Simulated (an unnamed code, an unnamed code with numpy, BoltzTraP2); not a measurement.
# Carriers in KLuS2, part 2 of 3

How do electrons and holes move in KLuS2? Find the band edges, their curvature and the transport coefficients against doping.

unnamed code; DFT PBEsol, scalar-relativistic, plane waves, PAW.

So far, gap on the ground-state mesh (eV): step 2 (a first look on a coarse mesh) 2.17; step 3 (relaxing the atoms, k-mesh 9×9×9, smearing width 0.02 eV) 2.22.

### Step 4. Bands over the whole zone

A mesh of 18×18×18 points at fixed density shows where the extrema lie and feeds the interpolation.

Contents of input.yaml:

```yaml
crystal:
  lattice:
    - [1.9744999078, 1.1399780533, 7.290333]
    - [-1.9744999078, 1.1399780533, 7.290333]
    - [0.0, -2.2799561065, 7.290333]
  atoms:
    - { symbol: K, position: [1.0, 0.0, 0.0] }
    - { symbol: Lu, position: [0.5, 0.5, 0.5] }
    - { symbol: S, position: [0.23264479, 0.23264479, 0.23264479] }
    - { symbol: S, position: [0.76735521, 0.76735521, 0.76735521] }
kpoints:
  mp_grid: { grid: [9, 9, 9] }
  band_path:
    path:
      - [[0.0, 0.0, 0.0], [0.5, 0.5, 0.5], [0.81703261, 0.18296739, 0.5]]
      - [[0.5, -0.18296739, 0.18296739], [0.5, 0.0, 0.0], [0.0, 0.0, 0.0], [0.3414837, -0.3414837, 0.0]]
      - [[0.6585163, 0.0, 0.3414837], [0.5, 0.0, 0.5], [0.0, 0.0, 0.0]]
    npoints: 8
hamiltonian:
  xc: pbesol
scf:
  occupations: { method: gaussian, width: 0.01 }
  n_extra_bands: 10
output:
  eigenvalues: true
  boltztrap: { nscf_kmesh: [18, 18, 18] }
checkpoint:
  read: start.run
  write: ck
  compress: false
  write_wavefunctions: false
  write_every: 100000
```

Command:

```
dft run input.yaml --threads 2 --pin off --max-ram 5120MiB --backend cpu --events-out ev --progress --plain --runs-dir out
```

Numbers of over 12 decimals in the logs are rounded to 6 here.

What it wrote:

```text
Warning: checkpoint.read: basis.xc_grid differs: saved 2, current 1 (points along each axis for each point of the dense box; where the key is left out runs that use forces, runs that use the stress, dielectric runs by a finite field, finite-displacement phonons, runs of phonons.displacement_patterns under a GGA or a meta-GGA, phonons by method: dfpt, dielectric runs by the response, runs on support functions, runs on [...]
Warning: checkpoint.read: basis.fft_grid_basis: the saved state records [[1, -1, 0], [0, 1, 0], [0, -1, 1]]; without it this run's FFT boxes would lie on [[1, 0, -1], [0, 1, -1], [0, 0, 1]]; this run lays them on the saved basis, on which the saved density and orbitals are stored
[...]
Crystal: 4 atoms, lattice volume = 98.458 Å³
Basis set: ecut = 420 eV, 1975 PW (Γ), FFT grids on a1−a2, a2, −a2+a3
Bands: 33, of which v1, the nominal top of the filled ones, is band 23 counted from 1 (22 counted from 0)
Symmetry: 12 space group operations
[...]
k-points: 85 of 729
[...]
SCF iter   1: F=—  HF=-17904.837166 eV  |F-HF|=—  |Δ(HF+E_count)|=         —  Δρ=1.19e-6  dr2=9.44e-10  ethr=4.48e-8  ⟨swp⟩=4.8  Hψ=27022  notcnv=0
eigensolver tolerance schedule: the retry pair's looser diagonalisation over-reported the residual by 21832.55 of it (diagonalisation noise at 0.46 of the residual, at the tolerance the schedule requests for it); recorded, not acted on — ethr = c·dr2/N_el stays at c = 1.0e-1
[...]
SCF iter   2: F=-17904.837168 eV  HF=-17904.837168 eV  |F-HF|=2.76e-10  |Δ(HF+E_count)|=   1.38e-6  Δρ=6.27e-7  dr2=2.87e-10  ethr=2.05e-12  ⟨swp⟩=8.3  Hψ=15390  notcnv=0
SCF 1 converged in 2 iterations: F = -17904.837168 eV  dr2 = 2.87e-10
[...]
NSCF: frozen V_eff on 59 k-points
[...]
SCF converged after 2 iterations
Free energy (F): -17904.837168 eV
[...]
Internal energy: -17904.837168 eV  (E = F + TS)
E sigma→0 (E₀):  -17904.837168 eV
Fermi energy:    8.089127 eV
[...]
--- Band table (eV; the first three rows and the last of 85) ---
  k-point 0: bands = [... 19 lower, 5.1919, 6.6474, 6.9777, 6.9777, 10.4142, 10.6115, 10.6115, 10.6535, ... 6 higher]
  k-point 1: bands = [... 19 lower, 5.2380, 6.3710, 6.6903, 6.8041, 10.4410, 10.6884, 10.8979, 11.1648, ... 6 higher]
  k-point 2: bands = [... 19 lower, 5.3418, 5.3723, 6.4536, 6.6020, 10.0950, 11.2198, 11.5165, 11.9059, ... 6 higher]
  k-point 84: bands = [... 19 lower, 5.2736, 6.1641, 6.4012, 6.7292, 10.3385, 10.9363, 11.0460, 11.7861, ... 6 higher]
```

It took 26 s on 2 threads of Intel Xeon Platinum 8488C (Sapphire Rapids), shared host; peak memory 1.1 GiB.

Numbers from this step:

```
free energy : -17904.8372 eV
```

The electronic bands at the labelled points (eV, zero at the Fermi level of the run; v1 is the highest filled band, c1 the lowest empty one):

| point | v4 | v3 | v2 | v1 | c1 | c2 | c3 | c4 |
| --- | --- | --- | --- | --- | --- | --- | --- | --- |
| Γ | -2.90 | -1.44 | -1.11 | -1.11 | 2.33 | 2.52 | 2.52 | 2.56 |
| T | -2.85 | -2.31 | -1.22 | -1.22 | 2.56 | 2.59 | 2.59 | 3.48 |
| H2 | -3.51 | -2.56 | -2.50 | -2.47 | 2.57 | 3.39 | 3.78 | 5.08 |
| jump to H0 | -3.51 | -2.56 | -2.50 | -2.47 | 2.57 | 3.39 | 3.78 | 5.08 |
| L | -2.69 | -2.65 | -2.38 | -2.06 | 1.54 | 3.56 | 4.06 | 4.57 |
| Γ | -2.90 | -1.44 | -1.11 | -1.11 | 2.33 | 2.52 | 2.52 | 2.56 |
| S0 | -3.54 | -2.55 | -2.52 | -2.48 | 2.60 | 3.57 | 3.61 | 5.06 |
| jump to S2 | -3.54 | -2.55 | -2.52 | -2.48 | 2.60 | 3.57 | 3.61 | 5.06 |
| F | -2.78 | -2.72 | -2.02 | -1.98 | 1.08 | 3.64 | 4.16 | 4.50 |
| Γ | -2.90 | -1.44 | -1.11 | -1.11 | 2.33 | 2.52 | 2.52 | 2.56 |

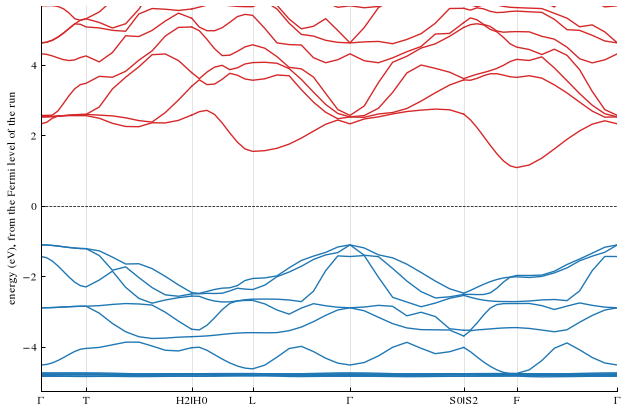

Electronic bands along the path; lines of filled and empty bands in two colours.

On this path the gap is indirect, 2.19 eV, with the valence top at Γ and the conduction bottom at F. The least direct gap is 3.06 eV.

### Step 5. Effective masses

The curvature is taken from levels at small steps around each extremum, in 13 directions and at two step lengths.

input.yaml, the sections that differ from step 4:

```yaml
kpoints:
  mp_grid: { grid: [9, 9, 9] }
output:
  eigenvalues: true
  eigenstates:
    kpoints:
      - [0.0, -0.5, -0.5]
      - [0.002514011, -0.502514011, -0.5]
      - [0.001451465, -0.498548535, -0.50290293]
      - [0.00928234, -0.49071766, -0.49071766]
      - [0.002804015, -0.500751334, -0.502052682]
      - [0.000751334, -0.502804015, -0.497947318]
      - [0.00834128, -0.495214069, -0.493436394]
      - [-0.004785931, -0.50834128, -0.506563606]
      [... 98 more points cut here ...]
# crystal, hamiltonian, scf, checkpoint: as in step 4
```

What it wrote:

```text
[...]
Crystal: 4 atoms, lattice volume = 98.458 Å³
Basis set: ecut = 420 eV, 1975 PW (Γ), FFT grids on a1−a2, a2, −a2+a3
Bands: 33, of which v1, the nominal top of the filled ones, is band 23 counted from 1 (22 counted from 0)
Symmetry: 12 space group operations
[...]
k-points: 85 of 729
[...]
SCF iter   2: F=-17904.837168 eV  HF=-17904.837168 eV  |F-HF|=2.76e-10  |Δ(HF+E_count)|=   1.38e-6  Δρ=6.27e-7  dr2=2.87e-10  ethr=2.05e-12  ⟨swp⟩=8.3  Hψ=15390  notcnv=0
SCF 1 converged in 2 iterations: F = -17904.837168 eV  dr2 = 2.87e-10
[...]
SCF converged after 2 iterations
Free energy (F): -17904.837168 eV
[...]
Internal energy: -17904.837168 eV  (E = F + TS)
E sigma→0 (E₀):  -17904.837168 eV
Fermi energy:    8.089127 eV
[...]
--- Band table (eV; the first three rows and the last of 85) ---
  k-point 0: bands = [... 19 lower, 5.1919, 6.6474, 6.9777, 6.9777, 10.4142, 10.6115, 10.6115, 10.6535, ... 6 higher]
  k-point 1: bands = [... 19 lower, 5.2380, 6.3710, 6.6903, 6.8041, 10.4410, 10.6884, 10.8979, 11.1648, ... 6 higher]
  k-point 2: bands = [... 19 lower, 5.3418, 5.3723, 6.4536, 6.6020, 10.0950, 11.2198, 11.5165, 11.9059, ... 6 higher]
  k-point 84: bands = [... 19 lower, 5.2736, 6.1641, 6.4012, 6.7292, 10.3385, 10.9363, 11.0460, 11.7861, ... 6 higher]
```

The job ended after 7.6 s (2 threads; peak memory 0.55 GiB; 15 s of CPU time).

Numbers from this step:

| Property | Result |
| --- | --- |
| gap | 2.194 eV |
| least direct gap at the extrema | 3.062 eV |

Principal masses from central differences at 0.008 and 0.03 1/Å; none where several bands meet, where no mass tensor could be fitted or where the gap at the point is too small for a parabola. Band extrema:

| band | point | k1 | k2 | k3 | valleys in the zone | degeneracy | E - E_VBM (eV) | direct gap there (eV) | m1 (m_e) | m2 (m_e) | m3 (m_e) | DOS mass of one valley (m_e) | conductivity mass (m_e) | non-parabolicity (1/eV) |
| --- | --- | --- | --- | --- | --- | --- | --- | --- | --- | --- | --- | --- | --- | --- |
| conduction | F | 0 | -0.5 | -0.5 | 3 | 1 | 2.194 | 3.062 | 0.288 | 0.527 | 1.93 | 0.664 | 0.51 | - |
| valence | Γ | 0 | 0 | 0 | 1 | 2 | 0 | 3.437 | - | - | - | - | - | - |

Cartesian directions of the cell. Directional masses, by row:

| band | point | branch from the edge | offset from the edge (eV) | m along 100 (m_e) | m along 010 (m_e) | m along 001 (m_e) | m along 110 (m_e) | m along 101 (m_e) | m along 011 (m_e) | m along 111 (m_e) |
| --- | --- | --- | --- | --- | --- | --- | --- | --- | --- | --- |
| conduction | F | 1 | 0 | 0.627 | 0.352 | 0.694 | 0.879 | 1.04 | 0.549 | 1.53 |
| valence | Γ | 1 | 0 | 0.795 | 0.797 | 2.7 | 0.796 | 1.24 | 1.07 | 1.14 |
| valence | Γ | 2 | 0 | 0.214 | 0.214 | 2.7 | 0.214 | 0.396 | 0.418 | 0.301 |

Band alignment, in eV, zero at the valence-band maximum:

|  | energy (eV) |
| --- | --- |
| conduction F | 2.19 |
| valence Γ | 0.00 |
| valence Γ | 0.00 |

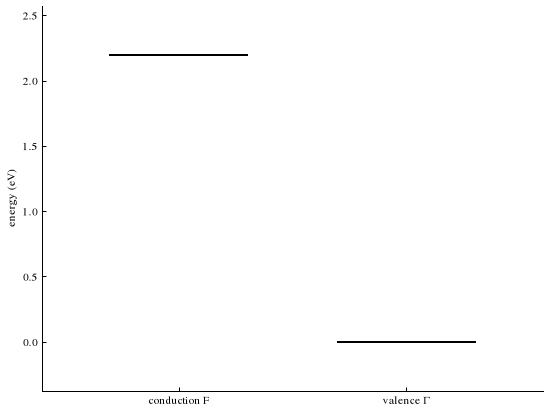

Band alignment.

The refined gap is 2.194 eV, 29 meV under the value on the ground-state mesh, which misses an extremum. Spin–orbit coupling is left out, and with these heavy atoms it can move the edges and change the masses.

### Step 6. Boltzmann transport at constant relaxation time

Boltzmann transport with one relaxation time: doping only moves the chemical potential, and τ drops out of the Seebeck and Hall coefficients.

This step: DFT PBEsol, scalar-relativistic, plane waves, PAW (unnamed code with numpy post-processing).

Numbers from this step:

```yaml
hole_density_of_states_mass_at_300_k: 1.53 m_e, all valleys
electron_density_of_states_mass_at_300_k: 1.41 m_e, all valleys; rough where light
gap_used: 2.194 eV
```

Rigid bands, constant relaxation time; rows that the mesh does not resolve are left out; y agrees with x. Transport, by row, the first 40 of 48 rows:

| T (K) | doping (cm^-3, + holes) | mu - E_VBM (eV) | S x (uV/K) | S z (uV/K) | sigma/tau x (1/(Ω m s)) | sigma/tau z (1/(Ω m s)) | kappa_e/tau x (W/(m K s)) | kappa_e/tau z (W/(m K s)) | S² sigma/tau x (W/(m K² s)) | S² sigma/tau z (W/(m K² s)) | R_H, B along z (cm³/C) | Lorenz number (1e-8 V²/K²) | conductivity mass (m_e) | minority/majority carriers | mean S with tau ~ 1/DOS (uV/K) |
| --- | --- | --- | --- | --- | --- | --- | --- | --- | --- | --- | --- | --- | --- | --- | --- |
| 300 | -1.00e21 | 2.436 | -45.1 | -38.3 | 5.57e19 | 3.12e19 | 3.94e14 | 2.15e14 | 1.13e11 | 4.58e10 | -0.00418 | 2.35 | 0.593 | 5.60e-43 | -23.9 |
| 300 | -3.00e20 | 2.303 | -91 | -87 | 1.75e19 | 1.07e19 | 1.15e14 | 6.88e13 | 1.45e11 | 8.11e10 | -0.014 | 2.18 | 0.555 | 3.30e-40 | -59.8 |
| 300 | -1.00e20 | 2.237 | -157.4 | -154.4 | 5.97e18 | 3.74e18 | 3.63e13 | 2.21e13 | 1.48e11 | 8.92e10 | -0.0424 | 2.01 | 0.539 | 1.20e-38 | -117.5 |
| 300 | -3.00e19 | 2.192 | -248.7 | -246 | 1.81e18 | 1.15e18 | 1.04e13 | 6.41e12 | 1.12e11 | 6.94e10 | -0.141 | 1.9 | 0.531 | 2.40e-37 | -203.4 |
| 300 | -1.00e19 | 2.159 | -339.6 | -336.9 | 6.07e17 | 3.84e17 | 3.42e12 | 2.11e12 | 7.00e10 | 4.36e10 | -0.423 | 1.87 | 0.529 | 2.50e-36 | -292.1 |
| 300 | -3.00e18 | 2.127 | -442 | -439.3 | 1.82e17 | 1.16e17 | 1.02e12 | 6.28e11 | 3.56e10 | 2.23e10 | -1.41 | 1.85 | 0.528 | 3.00e-35 | -393.7 |
| 300 | -1.00e18 | 2.098 | -536.2 | -533.6 | 6.08e16 | 3.86e16 | 3.39e11 | 2.09e11 | 1.75e10 | 1.10e10 | -4.22 | 1.85 | 0.528 | 2.70e-34 | -487.7 |
| 300 | -1.00e17 | 2.038 | -734.5 | -731.8 | 6.08e15 | 3.86e15 | 3.39e10 | 2.09e10 | 3.28e9 | 2.07e9 | -42.2 | 1.85 | 0.528 | 2.70e-32 | -685.8 |
| 300 | 1.00e17 | 0.1592 | 756.8 | 719.5 | 5.16e15 | 6.74e14 | 3.05e10 | 2.56e9 | 2.95e9 | 3.49e8 | 94.1 | 1.93 | 0.769 | 2.70e-32 | 687 |
| 300 | 1.00e18 | 0.0996 | 558.7 | 521.2 | 5.16e16 | 6.73e15 | 3.05e11 | 2.56e10 | 1.61e10 | 1.83e9 | 9.41 | 1.93 | 0.77 | 2.70e-34 | 488.9 |
| 300 | 3.00e18 | 0.0708 | 464.5 | 426.8 | 1.54e17 | 2.01e16 | 9.14e11 | 7.67e10 | 3.33e10 | 3.66e9 | 3.13 | 1.93 | 0.771 | 3.00e-35 | 395 |
| 300 | 1.00e19 | 0.0385 | 362.5 | 324.1 | 5.13e17 | 6.61e16 | 3.04e12 | 2.54e11 | 6.74e10 | 6.94e9 | 0.937 | 1.94 | 0.774 | 2.60e-36 | 294 |
| 300 | 3.00e19 | 0.0069 | 272.6 | 232.2 | 1.52e18 | 1.91e17 | 9.10e12 | 7.45e11 | 1.13e11 | 1.03e10 | 0.309 | 1.95 | 0.783 | 2.50e-37 | 206.6 |
| 300 | 1.00e20 | -0.0346 | 182.7 | 136.3 | 4.96e18 | 5.60e17 | 2.99e13 | 2.31e12 | 1.66e11 | 1.04e10 | 0.0904 | 1.97 | 0.806 | 1.50e-38 | 125.3 |
| 300 | 3.00e20 | -0.0882 | 111.8 | 56.1 | 1.44e19 | 1.19e18 | 8.54e13 | 5.97e12 | 1.80e11 | 3.75e9 | 0.0286 | 1.96 | 0.844 | 6.40e-40 | 76.5 |
| 300 | 1.00e21 | -0.196 | 38.3 | 61.7 | 4.20e19 | 1.64e18 | 2.66e14 | 2.42e13 | 6.14e10 | 6.23e9 | 0.00835 | 2.17 | 0.988 | 2.90e-42 | 16.7 |
| 600 | -1.00e21 | 2.426 | -87.2 | -71.7 | 5.49e19 | 2.96e19 | 7.32e14 | 3.50e14 | 4.18e11 | 1.52e11 | -0.00415 | 2.17 | 0.606 | 6.60e-22 | -48.5 |
| 600 | -3.00e20 | 2.282 | -157.8 | -147.7 | 1.72e19 | 1.01e19 | 2.10e14 | 1.11e14 | 4.27e11 | 2.21e11 | -0.014 | 1.99 | 0.57 | 3.60e-20 | -112.9 |
| 600 | -1.00e20 | 2.198 | -239.9 | -231.3 | 5.81e18 | 3.51e18 | 6.77e13 | 3.68e13 | 3.34e11 | 1.88e11 | -0.0421 | 1.9 | 0.558 | 5.40e-19 | -190.7 |
| 600 | -3.00e19 | 2.126 | -338.7 | -330.7 | 1.76e18 | 1.07e18 | 2.00e13 | 1.10e13 | 2.01e11 | 1.17e11 | -0.141 | 1.85 | 0.554 | 7.30e-18 | -287.5 |
| 600 | -1.00e19 | 2.066 | -431.9 | -424.1 | 5.86e17 | 3.58e17 | 6.63e12 | 3.65e12 | 1.09e11 | 6.44e10 | -0.422 | 1.84 | 0.552 | 7.00e-17 | -380.1 |
| 600 | -3.00e18 | 2.003 | -535.2 | -527.4 | 1.76e17 | 1.08e17 | 1.99e12 | 1.09e12 | 5.04e10 | 2.99e10 | -1.41 | 1.84 | 0.552 | 7.90e-16 | -483.1 |
| 600 | -1.00e18 | 1.946 | -629.7 | -621.9 | 5.87e16 | 3.59e16 | 6.61e11 | 3.64e11 | 2.33e10 | 1.39e10 | -4.22 | 1.84 | 0.552 | 7.10e-15 | -577.5 |
| 600 | -1.00e17 | 1.827 | -828.1 | -820.3 | 5.87e15 | 3.59e15 | 6.61e10 | 3.64e10 | 4.02e9 | 2.41e9 | -42.2 | 1.83 | 0.552 | 7.20e-13 | -775.9 |
| 600 | 1.00e17 | 0.3807 | 849.1 | 824.6 | 4.63e15 | 4.33e14 | 4.42e10 | 6.61e9 | 3.34e9 | 2.95e8 | 90 | 1.63 | 0.872 | 7.20e-13 | 791.1 |
| 600 | 1.00e18 | 0.2616 | 650.8 | 626.3 | 4.63e16 | 4.33e15 | 4.41e11 | 6.61e10 | 1.96e10 | 1.70e9 | 9 | 1.63 | 0.873 | 7.10e-15 | 592.8 |
| 600 | 3.00e18 | 0.2046 | 556.2 | 531.9 | 1.39e17 | 1.30e16 | 1.32e12 | 1.98e11 | 4.29e10 | 3.66e9 | 3 | 1.63 | 0.873 | 7.90e-16 | 498.4 |
| 600 | 1.00e19 | 0.1416 | 452.8 | 429 | 4.62e17 | 4.29e16 | 4.41e12 | 6.64e11 | 9.47e10 | 7.89e9 | 0.899 | 1.64 | 0.875 | 7.00e-17 | 395.4 |
| 600 | 3.00e19 | 0.0829 | 359.1 | 336.7 | 1.38e18 | 1.26e17 | 1.32e13 | 2.01e12 | 1.78e11 | 1.43e10 | 0.299 | 1.64 | 0.879 | 7.50e-18 | 303 |
| 600 | 1.00e20 | 0.014 | 258.4 | 241.9 | 4.53e18 | 3.92e17 | 4.37e13 | 6.91e12 | 3.03e11 | 2.29e10 | 0.089 | 1.66 | 0.894 | 5.90e-19 | 206.2 |
| 600 | 3.00e20 | -0.0608 | 170.4 | 177.2 | 1.31e19 | 9.99e17 | 1.30e14 | 2.22e13 | 3.80e11 | 3.14e10 | 0.0293 | 1.73 | 0.934 | 4.70e-20 | 126 |
| 600 | 1.00e21 | -0.1784 | 84.8 | 193.9 | 3.69e19 | 2.94e18 | 4.37e14 | 6.77e13 | 2.65e11 | 1.10e11 | 0.009 | 2.05 | 1.1 | 1.40e-21 | 39.4 |
| 900 | -1.00e21 | 2.408 | -123.6 | -97.9 | 5.38e19 | 2.74e19 | 1.02e15 | 4.09e14 | 8.22e11 | 2.62e11 | -0.00412 | 2.01 | 0.626 | 1.10e-14 | -74.1 |
| 900 | -3.00e20 | 2.247 | -205.7 | -186.7 | 1.68e19 | 9.36e18 | 2.97e14 | 1.32e14 | 7.09e11 | 3.26e11 | -0.0139 | 1.88 | 0.591 | 2.90e-13 | -152.4 |
| 900 | -1.00e20 | 2.14 | -293 | -275.9 | 5.66e18 | 3.24e18 | 9.75e13 | 4.45e13 | 4.85e11 | 2.46e11 | -0.0419 | 1.83 | 0.581 | 3.40e-12 | -237.6 |
| 900 | -3.00e19 | 2.039 | -393.9 | -377.6 | 1.70e18 | 9.84e17 | 2.90e13 | 1.34e13 | 2.65e11 | 1.40e11 | -0.14 | 1.81 | 0.577 | 4.20e-11 | -337.7 |
| 900 | -1.00e19 | 1.952 | -487.8 | -471.7 | 5.69e17 | 3.29e17 | 9.66e12 | 4.46e12 | 1.35e11 | 7.32e10 | -0.419 | 1.8 | 0.576 | 3.90e-10 | -431.3 |
| 900 | -3.00e18 | 1.857 | -591.3 | -575.2 | 1.71e17 | 9.89e16 | 2.90e12 | 1.34e12 | 5.97e10 | 3.27e10 | -1.4 | 1.8 | 0.576 | 4.30e-9 | -534.7 |
| 900 | -1.00e18 | 1.772 | -685.9 | -669.8 | 5.69e16 | 3.30e16 | 9.65e11 | 4.46e11 | 2.68e10 | 1.48e10 | -4.19 | 1.8 | 0.576 | 3.90e-8 | -629.2 |
| 900 | -1.00e17 | 1.593 | -884.2 | -868.2 | 5.70e15 | 3.30e15 | 9.66e10 | 4.46e10 | 4.45e9 | 2.49e9 | -41.9 | 1.8 | 0.576 | 3.90e-6 | -827.6 |

Mean of the diagonal. The Seebeck coefficient by p-type doping:

| p-type doping (cm^-3) | 300 K (μV/K) | 600 K (μV/K) | 900 K (μV/K) |
| --- | --- | --- | --- |
| 1.0e17 | 744 | 841 | 916 |
| 1.0e18 | 546 | 643 | 717 |
| 3.0e18 | 452 | 548 | 623 |
| 1.0e19 | 350 | 445 | 519 |
| 3.0e19 | 259 | 352 | 426 |
| 1.0e20 | 167 | 253 | 326 |
| 3.0e20 | 93.2 | 173 | 241 |
| 1.0e21 | 46.1 | 121 | 163 |

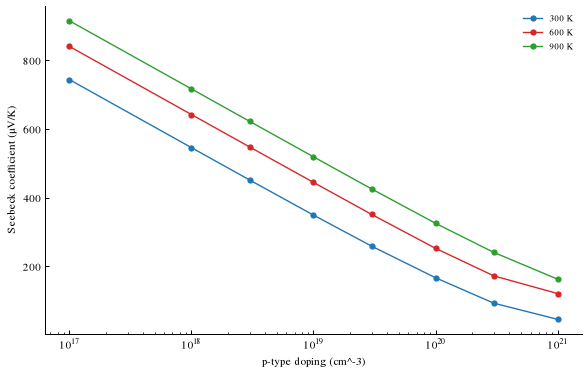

Seebeck coefficient, plotted against p-type doping.

The density of states has structure finer than the step of the table below, so its rows give means over 0.5 eV, whole bins alone (the curve runs from -1.5 to 3.68 eV). Peaks (eV: height): -1.40: 5.34, -0.94: 5.33, -0.54: 4.22.

The density of states by energy, zero at the valence-band maximum; means over each step:

| energy (eV) | density of states (states/eV/cell) |
| --- | --- |
| -1.0 | 4.18 |
| -0.5 | 2.72 |
| 0.0 | 0.275 |
| 0.5 | 0 |
| 1.0 | 0 |
| 1.5 | 0 |
| 2.0 | 0.0201 |
| 2.5 | 0.797 |
| 3.0 | 1.44 |

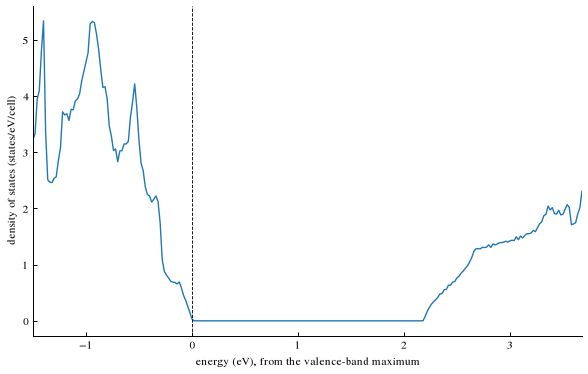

Density of states, plotted against energy.

Settings: bands on 18×18×18 points, 3231 star functions (5 a point), sums on 120×120×120; no shift of the gap.

The thermal density-of-states mass of electrons, 1.4 mₑ, agrees with 1.4 mₑ from the curvature and the valley count.

(Continued in part 3 of 3.)

[Launcher and loader lines and one remark on files are left out of these logs.]

[Logs are printed without paths, hosts, clocks, repeated set-up lines and the standing remarks that a program may print on its own settings, such as how far it seeks lower states.]

[Hosts, paths, dates, database ids (printed as entryN), source tags and the programs' standing remarks are cut or masked in the printed files.]
